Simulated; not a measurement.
# Li₂ZrN₂ seen along its three axes

Li₂ZrN₂ (space group P3̄m1, No. 164); a = 3.286 Å and c = 5.467 Å. Cell and atoms were relaxed with PBE.

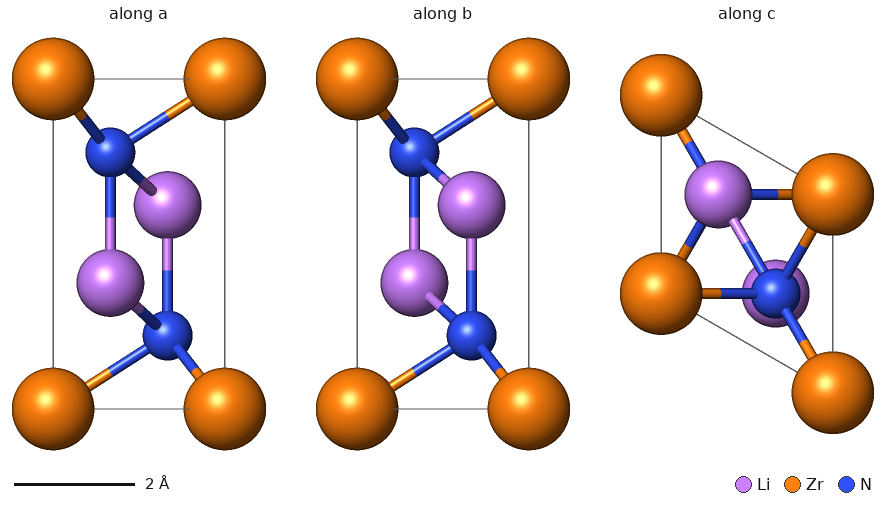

Down c the outline of the cell is a rhombus with angles of 60° and 120°, 3.29 Å on a side. The other two views show the cell's height c = 5.47 Å.

Atoms that lie behind one another merge in such a view: the 12 balls drawn show at 8 places down a, 8 places down b and 6 places down c.

Whether Li₂ZrN₂ takes this structure at room conditions isn't tested here.

The run (cell relaxation, PBE, Li2ZrN2, 5 atoms, k-mesh 9×9×5, cutoff 420 eV) took 20 s on 1 thread of Arm Neoverse V2, shared host.
